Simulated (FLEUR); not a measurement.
# GdCoC2: parallel and opposed starts

Aim: find out whether GdCoC2 carries moments, and which collinear order costs least.

Method: PBE with U = 6 eV on Gd f; all-electron FLAPW, Dirac cores, scalar-relativistic bands, in FLEUR MaX-R8.1.

### 1. Starting point

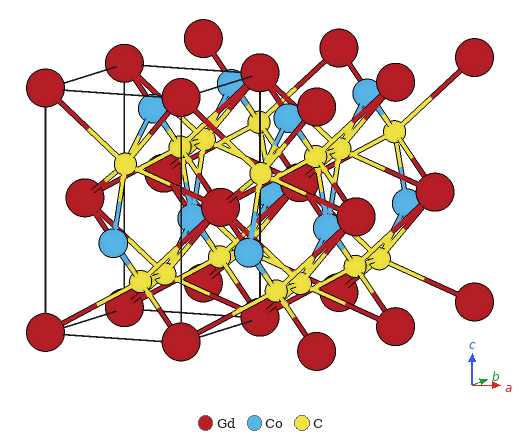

The starting structure, seen from a free direction (gadolinium red, cobalt blue, carbon yellow). 2×2×1 cells are drawn. This picture shows the conventional cell, with its axes. Some periodic images of atoms are drawn too.

Coordinates:

```xyz
4
Lattice="3.6430 0.0000 0.0000 0.0000 2.2419 3.0020 0.0000 -2.2419 3.0020" Properties=species:S:1:pos:R:3 pbc="T T T"
Gd    0.0000    0.0000    0.0233
Co    1.8215    0.0000    2.3312
C     1.8215    0.6873    4.1812
C     1.8215   -0.6873    4.1812
```

The cell comes from a database of computed structures and need not be the stable phase.

### 2. Start 1: ferro ++

The parallel start comes first: it shows whether parallel moments hold. A Hubbard U acts on the open shell, since semilocal functionals spread its electrons too much.

The file n_mmp_mat seeds the f occupations with whole cubic orbitals by Hund's first rule, so that the U acts from the first pass. inpgen writes inp.xml from crystal.txt; cutoffs, mixing, functional, smearing and local orbitals are then set in the file. The k list default-1 (kpts.xml, not shown) is a Γ-centred 8×8×8 mesh; where the ranks do not divide the number of points, some are split in two of half the weight. The seed on Co dies away in this run, so the pattern is judged on the other seeded atoms.

Contents of inp.xml:

```
<?xml version="1.0" encoding="UTF-8" standalone="no"?>
<fleurInput fleurInputVersion="0.39">
   <comment>
      GdCoC2
   </comment>
   <calculationSetup>
      <cutoffs Kmax="4.4" Gmax="13.2" GmaxXC="13.2" numbands="0"/>
      <scfLoop itmax="120" minDistance="0.0001" maxIterBroyd="15" imix="Anderson" alpha="0.05" precondParam="0.0" spinf="2.0" sdNocoIR="T"/>
      <coreElectrons ctail="T" frcor="F" kcrel="0" coretail_lmax="0"/>
      <xcFunctional name="pbe" relativisticCorrections="F"/>
      <magnetism jspins="2"/>
      <soc l_soc="F" theta="0.0" phi="0.0" spav="F"/>
      <expertModes spex="0" secvar="F"/>
      <geometryOptimization l_f="F" forcealpha="1.0" forcemix="BFGS" epsdisp="0.00001" epsforce="0.00001"/>
      <ldaU l_linMix="F" mixParam="0.05" spinf="1.0"/>
   </calculationSetup>
   <cell>
      <bzIntegration valenceElectrons="43.0" mode="hist" fermiSmearingEnergy="0.00183747">
         <kPointListSelection listName="default-1"/>
         <xi:include xmlns:xi="http://www.w3.org/2001/XInclude" href="kpts.xml"> </xi:include>
      </bzIntegration>
      <xi:include xmlns:xi="http://www.w3.org/2001/XInclude" href="sym.xml"> </xi:include>
      <bulkLattice scale="1.0">
         <bravaisMatrix>
            <row-1>    6.8842582501499550     0.0000000000000000     0.0000000000000000</row-1>
            <row-2>    0.0000000000000000     4.2365608510310055     5.6728634153320145</row-2>
            <row-3>    0.0000000000000000    -4.2365608510310055     5.6728634153320145</row-3>
         </bravaisMatrix>
      </bulkLattice>
   </cell>
   <atomSpecies>
      <species name="Gadolinium7.002" element="Gd" atomicNumber="64">
         <mtSphere radius="2.8" gridPoints="925" logIncrement="0.014"/>
         <atomicCutoffs lmax="10" lnonsphr="8"/>
         <electronConfig flipSpins="F">
            <coreConfig>(1s1/2) (2s1/2) (2p1/2) (2p3/2) (3s1/2) (3p1/2) (3p3/2) (4s1/2) (3d3/2) (3d5/2) (4p1/2) (4p3/2) (4d3/2) (4d5/2)</coreConfig>
            <valenceConfig>(5s1/2) (5p1/2) (5p3/2) (6s1/2) (4f5/2) (4f7/2) (5d3/2) (5d5/2)</valenceConfig>
            <stateOccupation state="(4f5/2)" spinUp="2.501" spinDown="0.499"/>
            <stateOccupation state="(4f7/2)" spinUp="4.0" spinDown="0.0"/>
            <stateOccupation state="(5d3/2)" spinUp="0.4" spinDown="0.0"/>
            <stateOccupation state="(5d5/2)" spinUp="0.6" spinDown="0.0"/>
         </electronConfig>
         <energyParameters s="6" p="6" d="5" f="4"/>
         <ldaU l="3" U="6.0" J="0.0" l_amf="F"/>
         <lo type="SCLO" l="0" n="5" eDeriv="0"/>
         <lo type="SCLO" l="1" n="5" eDeriv="0"/>
      </species>
      <species name="Cobalt (Co2.001" element="Co" atomicNumber="27">
         <mtSphere radius="2.3" gridPoints="761" logIncrement="0.016"/>
         <atomicCutoffs lmax="8" lnonsphr="6"/>
         <electronConfig flipSpins="F">
            <coreConfig>(1s1/2) (2s1/2) (2p1/2) (2p3/2)</coreConfig>
            <valenceConfig>(3s1/2) (3p1/2) (3p3/2) (4s1/2) (3d3/2) (3d5/2)</valenceConfig>
            <stateOccupation state="(3d3/2)" spinUp="1.5005" spinDown="1.2995"/>
            <stateOccupation state="(3d5/2)" spinUp="3.0" spinDown="1.2"/>
         </electronConfig>
         <energyParameters s="4" p="4" d="3" f="4"/>
         <lo type="SCLO" l="0" n="3" eDeriv="0"/>
         <lo type="SCLO" l="1" n="3" eDeriv="0"/>
      </species>
      <species name="Carbon (C)" element="C" atomicNumber="6">
         <mtSphere radius="1.27" gridPoints="421" logIncrement="0.024"/>
         <atomicCutoffs lmax="6" lnonsphr="4"/>
         <electronConfig flipSpins="F">
            <coreConfig>(1s1/2)</coreConfig>
            <valenceConfig>(2s1/2) (2p1/2) (2p3/2)</valenceConfig>
            <stateOccupation state="(2p1/2)" spinUp="0.333333" spinDown="0.333333"/>
            <stateOccupation state="(2p3/2)" spinUp="0.666667" spinDown="0.666667"/>
         </electronConfig>
         <energyParameters s="2" p="2" d="3" f="4"/>
      </species>
   </atomSpecies>
   <atomGroups>
      <atomGroup species="Gadolinium7.002">
         <relPos label="                   1">.0000000000 .0038847200 .0038847200</relPos>
         <force calculate="T" relaxXYZ="TTT"/>
      </atomGroup>
      <atomGroup species="Cobalt (Co2.001">
         <relPos label="                   2">1.000/2.000 .3882841200 .3882841200</relPos>
         <force calculate="T" relaxXYZ="TTT"/>
      </atomGroup>
      <atomGroup species="Carbon (C)">
         <relPos label="                   3">1.000/2.000 -.1503146200 -.4568667800</relPos>
         <relPos label="                   4">1.000/2.000 -.4568667800 -.1503146200</relPos>
         <force calculate="T" relaxXYZ="TTT"/>
      </atomGroup>
   </atomGroups>
   <output dos="F" band="F" slice="F">
      <bandDOS minEnergy="-.5*Htr" maxEnergy="0.5*Htr" sigma="0.015" storeEVData="T"/>
      <plotting iplot="0" polar="F">
         <plot TwoD="T" vec1="  1.0  0.0  0.0" vec2="  0.0  1.0  0.0" vec3="  0.0  0.0  1.0" zero="  0.0  0.0  0.0" file="plot"/>
      </plotting>
      <moessbauerParams electricFieldGradient="F" isomerShift="F" coreHyperfine="F" valenceHyperfine="F"/>
   </output>
</fleurInput>
```

Contents of crystal.txt:

```
GdCoC2
&input film=F cartesian=F /
3.64299258000  0.00000000000  0.00000000000
0.00000000000  2.24189145500  3.00195004000
0.00000000000  -2.24189145500  3.00195004000
1.8897261246
1.0 1.0 1.0

4
64 0.00000000000  0.00388472000  0.00388472000 : 7.002
27 0.50000000000  0.38828412000  0.38828412000 : 2.001
6 0.50000000000  0.84968538000  0.54313322000
6 0.50000000000  0.54313322000  0.84968538000

&kpt div1=8 div2=8 div3=8 gamma=T /
```

The run is started by

```sh
$ OMP_NUM_THREADS=1 inpgen -f crystal.txt > inpgen.log  # inp.xml is then edited as shown
$ OMP_NUM_THREADS=1 mpirun -n 4 fleur_MPI > fleur.log
```

The program printed:

```text
Welcome to FLEUR        (www.flapw.de)
      MaX-Release 8.1          (www.max-centre.eu)

 ========== k-point set info ==========
 Selected k-point list: default-1
 k-point list type: mesh
 0 x 0 x 0
 Number of k points: 108

 ------------Calculation Setup---------------------------
 Number of MPI-tasks      :            4
 Number of PE/node        :            4
 Number of OMP-threads    :            1
 k-points in parallel     :            4
 pe's per k-point         :            1
 No of k-point loops      :           27
 Eigenvalue solver        :       lapack
 Number of basis functions:          510
 Approximate size of matrices (H+S) per k-point:         0.008 GB
 --------------------------------------------------------
 Iteration:     1   Distance:      31.39806420 me/bohr^3
 Iteration:     2   Distance:      29.53897151 me/bohr^3
 Iteration:     3   Distance:      22.47929888 me/bohr^3
 Iteration:     4   Distance:      15.50966143 me/bohr^3
 Iteration:     5   Distance:      14.64377582 me/bohr^3
 Iteration:     6   Distance:       5.80865034 me/bohr^3
 Iteration:     7   Distance:       6.09211005 me/bohr^3
 Iteration:     8   Distance:       4.63646754 me/bohr^3
 Iteration:     9   Distance:       4.05267398 me/bohr^3
 Iteration:    10   Distance:       2.94497284 me/bohr^3
[... 15 iterations left out ...]
 Iteration:    26   Distance:       0.00912446 me/bohr^3
 Iteration:    27   Distance:       0.00138333 me/bohr^3
 Iteration:    28   Distance:       0.00253107 me/bohr^3
 Iteration:    29   Distance:       0.00100541 me/bohr^3
 Iteration:    30   Distance:       0.00098259 me/bohr^3
 Iteration:    31   Distance:       0.00090207 me/bohr^3
 Iteration:    32   Distance:       0.00026564 me/bohr^3
 Iteration:    33   Distance:       0.00018990 me/bohr^3
 Iteration:    34   Distance:       0.00013183 me/bohr^3
 Iteration:    35   Distance:       0.00008542 me/bohr^3

 ********************************************************************
 Run finished successfully
 Stop message:
   all done
 ********************************************************************

--- out.xml (last complete iteration) ---
<iteration numberForCurrentRun="   35" overallNumber="   35">
         [... left out ...]
         <bandgap value="0.0101455154" units="eV"/>
         <sumValenceSingleParticleEnergies value="-13.0103604900" units="Htr"/>
         <FermiEnergy value="0.4637941089" units="Htr"/>
         <valenceDensity>
            <mtCharges spin="1">
               <mtCharge atomType="1" total="11.6231930" s="1.0833571" p="3.0252622" d="0.5087524" f="6.9954731"/>
               <mtCharge atomType="2" total="8.1651866" s="1.2215659" p="3.2787918" d="3.6295667" f="0.0262215"/>
               <mtCharge atomType="3" total="0.8702067" s="0.3001498" p="0.5610290" d="0.0080606" f="0.0008114"/>
            </mtCharges>
            <mtCharges spin="2">
               <mtCharge atomType="1" total="4.5453299" s="1.0726986" p="2.9983566" d="0.3970680" f="0.0668293"/>
               <mtCharge atomType="2" total="8.2764526" s="1.2254832" p="3.2758696" d="3.7396432" f="0.0263137"/>
               <mtCharge atomType="3" total="0.8807480" s="0.3033332" p="0.5684428" d="0.0079949" f="0.0008189"/>
            </mtCharges>
            <spinDependentCharge spin="1" total="25.0185100" interstitial="3.4897171" mtSpheres="21.5287929"/>
            <spinDependentCharge spin="2" total="17.9814900" interstitial="3.3982113" mtSpheres="14.5832787"/>
            <totalCharge value="43.0000000000"/>
         </valenceDensity>
         [... left out ...]
         <allElectronCharges>
            <spinDependentCharge spin="1" total="55.0185100" interstitial="3.4900666" mtSpheres="51.5284434"/>
            <spinDependentCharge spin="2" total="47.9814900" interstitial="3.3985622" mtSpheres="44.5829277"/>
            <totalCharge value="102.9999999870"/>
         </allElectronCharges>
         <magneticMomentsInMTSpheres units="muBohr">
            <globalMagMoment atomType="1" vec="0.00000   0.00000   7.07786"/>
            <localMagMoment atomType="1" vec="0.00000   0.00000   7.07786"/>
            <globalMagMoment atomType="2" vec="0.00000   0.00000  -0.11127"/>
            <localMagMoment atomType="2" vec="0.00000   0.00000  -0.11127"/>
            <globalMagMoment atomType="3" vec="0.00000   0.00000  -0.01054"/>
            <localMagMoment atomType="3" vec="0.00000   0.00000  -0.01054"/>
         </magneticMomentsInMTSpheres>
         <moessbauerParams unitsHFF="kG" unitsIS="e/bohr^3" unitsEFG="Htr/bohr^2">
         </moessbauerParams>
         <totalEnergy value="   -12750.2725234812" units="Htr">
            <sumOfEigenvalues value="    -7768.6069452055">
               <coreElectrons value="-7755.5965847155"/>
               <valenceElectrons value="-13.0103604900"/>
            </sumOfEigenvalues>
            <densityCoulombPotentialIntegral value="-21141.3685688326"/>
            <densityEffectivePotentialIntegral value="-21560.1798379839"/>
            <chargeDenXCDenIntegral value="-320.9758502632"/>
            <FockExchangeEnergyValence value="0.0000000000"/>
            <FockExchangeEnergyCore value="0.0000000000"/>
            <atomTypeDependentContributions atomType="1">
               <electronNucleiInteractionDifferentMTs value="13844.5000716068"/>
               <MadelungTerm value="-34.1363324517"/>
            </atomTypeDependentContributions>
            <atomTypeDependentContributions atomType="2">
               <electronNucleiInteractionDifferentMTs value="1671.2493433089"/>
               <MadelungTerm value="-8.8784033992"/>
            </atomTypeDependentContributions>
            <atomTypeDependentContributions atomType="3">
               <electronNucleiInteractionDifferentMTs value="81.6819142417"/>
               <MadelungTerm value="-10.5100436298"/>
            </atomTypeDependentContributions>
            <dftUCorrection value="-0.7708270579"/>
            <tkbTimesEntropy value="0.0004666456"/>
            <freeEnergy value="-12750.2729901268"/>
            <extrapolationTo0K value="-12750.2727568040"/>
         </totalEnergy>
         <ldaUDensityMatrix>
            <densityMatrixFor spin="1" atomType="1" uIndex="1" l="3" U="6.00000000" J="0.00000000">
               (+0.99944,+0.00000) (+0.00000,+0.00000) (+0.00046,-0.00049) (+0.00000,+0.00000) (-0.00072,+0.00067) (+0.00000,+0.00000) (+0.00126,+0.00000)
               (+0.00000,+0.00000) (+1.00034,+0.00000) (+0.00000,+0.00000) (-0.00151,-0.00004) (+0.00000,+0.00000) (-0.00161,+0.00000) (+0.00000,+0.00000)
               (+0.00046,+0.00049) (+0.00000,+0.00000) (+0.99872,+0.00000) (+0.00000,+0.00000) (-0.00185,+0.00000) (+0.00000,+0.00000) (-0.00072,-0.00067)
               (+0.00000,+0.00000) (-0.00151,+0.00004) (+0.00000,+0.00000) (+0.99849,+0.00000) (+0.00000,+0.00000) (-0.00151,+0.00004) (+0.00000,+0.00000)
               (-0.00072,-0.00067) (+0.00000,+0.00000) (-0.00185,+0.00000) (+0.00000,+0.00000) (+0.99872,+0.00000) (+0.00000,+0.00000) (+0.00046,+0.00049)
               (+0.00000,+0.00000) (-0.00161,+0.00000) (+0.00000,+0.00000) (-0.00151,-0.00004) (+0.00000,+0.00000) (+1.00034,+0.00000) (+0.00000,+0.00000)
               (+0.00126,+0.00000) (+0.00000,+0.00000) (-0.00072,+0.00067) (+0.00000,+0.00000) (+0.00046,-0.00049) (+0.00000,+0.00000) (+0.99944,+0.00000)
            </densityMatrixFor>
            <densityMatrixFor spin="2" atomType="1" uIndex="1" l="3" U="6.00000000" J="0.00000000">
               (+0.00987,+0.00000) (+0.00000,+0.00000) (+0.00163,-0.00013) (+0.00000,+0.00000) (-0.00261,+0.00089) (+0.00000,+0.00000) (+0.00074,+0.00000)
               (+0.00000,+0.00000) (+0.01088,+0.00000) (+0.00000,+0.00000) (-0.00209,-0.00007) (+0.00000,+0.00000) (-0.00353,+0.00000) (+0.00000,+0.00000)
               (+0.00163,+0.00013) (+0.00000,+0.00000) (+0.00922,+0.00000) (+0.00000,+0.00000) (-0.00453,+0.00000) (+0.00000,+0.00000) (-0.00261,-0.00089)
               (+0.00000,+0.00000) (-0.00209,+0.00007) (+0.00000,+0.00000) (+0.00689,+0.00000) (+0.00000,+0.00000) (-0.00209,+0.00007) (+0.00000,+0.00000)
               (-0.00261,-0.00089) (+0.00000,+0.00000) (-0.00453,+0.00000) (+0.00000,+0.00000) (+0.00922,+0.00000) (+0.00000,+0.00000) (+0.00163,+0.00013)
               (+0.00000,+0.00000) (-0.00353,+0.00000) (+0.00000,+0.00000) (-0.00209,-0.00007) (+0.00000,+0.00000) (+0.01088,+0.00000) (+0.00000,+0.00000)
               (+0.00074,+0.00000) (+0.00000,+0.00000) (-0.00261,+0.00089) (+0.00000,+0.00000) (+0.00163,-0.00013) (+0.00000,+0.00000) (+0.00987,+0.00000)
            </densityMatrixFor>
         </ldaUDensityMatrix>
         <ldaUDensityMatrixConvergence>
            <distance spin="1" distance="0.000000"/>
            <distance spin="2" distance="0.000000"/>
         </ldaUDensityMatrixConvergence>
         <densityConvergence units="me/bohr^3">
            <chargeDensity spin="1" distance="0.0000771112"/>
            <chargeDensity spin="2" distance="0.0000243530"/>
            <overallChargeDensity distance="0.0000760429"/>
            <spinDensity distance="0.0000854160"/>
         </densityConvergence>
      </iteration>
```

Wall time 4.2 min (4 MPI ranks of Intel Xeon Platinum 8488C (Sapphire Rapids), shared host); peak memory 0.46 GiB; 17 min of CPU time.

Spin moment in the muffin-tin sphere by atom:

```
atom  spin moment in the muffin-tin sphere (μB)
 Gd1                                       7.08
 Co2                                      -0.11
  C3                                      -0.01
  C4                                      -0.01
```

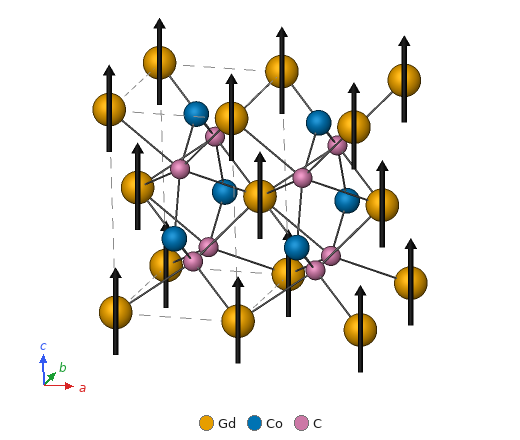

Spin moment in the muffin-tin sphere as arrows, the longest 7.08 μB. Up and down stand for the sign. Arrows give size and sign along the axis of quantisation, drawn up and down the page. 2×1×1 conventional cells are drawn. Some periodic images of atoms are drawn too.

Numbers from this step:

```
free energy                                                       : -346952.6031 eV
program's band gap on this mesh (in a metal only a level spacing) : 0.01015 eV
magnetization                                                     : 7.037 μB
final state                                                       : ferromagnetic, with opposed induced moments
```

After 35 cycles the largest moment stands at 7.08 μB.

(Part 1 of 4 ends here.)

[Logs and program files are shortened in this print: banners, set-up blocks, solver, clock and traceback lines can be left out without a mark of their own.]

[Logs are printed without paths, hosts, clocks, repeated set-up lines and the standing remarks that a program may print on its own settings, such as how far it seeks lower states.]

[Hosts, paths, dates, database ids (printed as entryN), source tags and the programs' standing remarks are cut or masked in the printed files.]

[Where a cell is said to come from a database of computed structures, the database is the Materials Project.]
